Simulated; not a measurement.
## Electronic structure of Ta₃H (slab) in real space

```
CELL_PARAMETERS angstrom
2.87431 0.00000 0.00000
-0.95810 2.70993 0.00000
0.00000 0.00000 21.52669
ATOMIC_POSITIONS crystal
Ta 0.50000 0.50000 0.18582
Ta 0.00000 0.00000 0.29097
Ta 0.50000 0.50000 0.39610
H 0.66667 0.66667 0.53871
```

A point of a scan over the structure, not its minimum; not relaxed (largest force 0.8 eV/Å); PAW files of the earlier set (soft_1); spin-polarised.

These are results of an electronic-structure code, DFT PBE, scalar-relativistic, plane waves, PAW, not measurements.

Core electrons are frozen (PAW), and the valence fields are smoothed inside the atomic spheres.

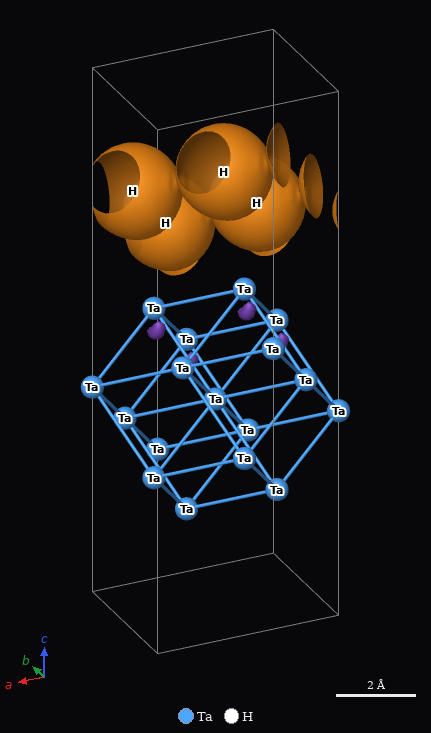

Figure 1. Isosurfaces of the magnetisation density (up minus down) at +0.015 (orange) and −0.015 e/Å³ (purple), seen at an oblique angle. Sticks mark near contacts.

Where is the spin, and how is it ordered?

Answer. The spin density sits on H: +0.7 μB in one cell of 4 atoms: a single local moment. The cell of the calculation (4 atoms) carries 0.6 μB of net spin moment.

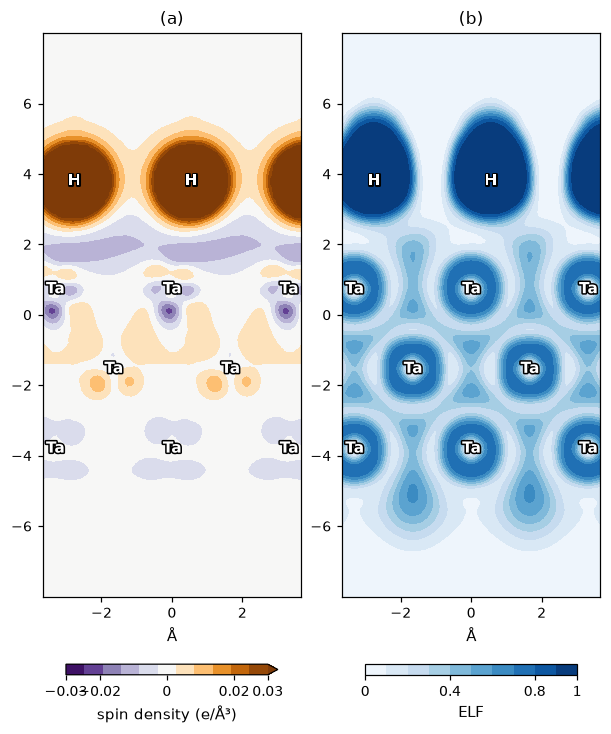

Figure 2. (a) magnetisation density (up minus down); (b) ELF on the (11̄0) plane of the calculation cell, a cut from vacuum to vacuum.

What does the map show?

Answer.
- Atoms in the plane: Ta and H.
- Ta–Ta (2.81 Å): the ELF is about 0.35 at the midpoint.
- The features right at Ta lie inside the PAW spheres, where the map follows smoothed inner orbitals and isn't to be read closely.

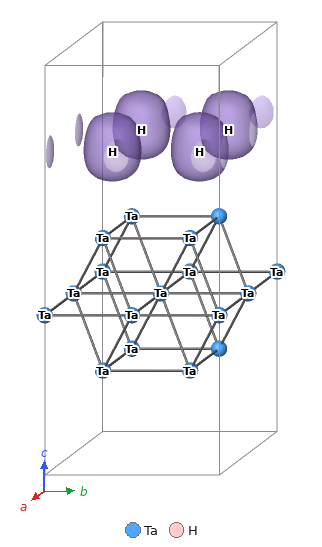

Figure 3. Isosurface of the ELF at 0.85 (purple), seen slightly off an axis. Only the valence region is drawn (cores and ρ < 0.01 e/Å³ removed). Sticks mark near contacts.

Identify the bonds, lone pairs and shells in this picture.

Answer. The ELF exceeds this value in one region around a hydrogen nucleus, counted in one cell of 4 atoms. Counts are for one cell; the picture repeats the cell along the surface.


 H–H (2.87 Å): the ELF peaks at about 1 in the valence shell of H, 0.8 Å from its nucleus, and drops to about 0.05 between the two atoms.

Metal or insulator at this level of theory?

Answer. It is gapless in this calculation (a metal or semimetal).

Time and hardware: the PBE single point behind this (4 atoms in its input) took 97 s on one thread of Arm Neoverse N1, with a peak memory of 0.46 GiB. Command: `dft run input.yaml --threads 1 --pin off --max-ram 3072MiB --backend cpu --events-out ev --progress --plain --runs-dir out`. The host was shared with other jobs. The program was a development build.
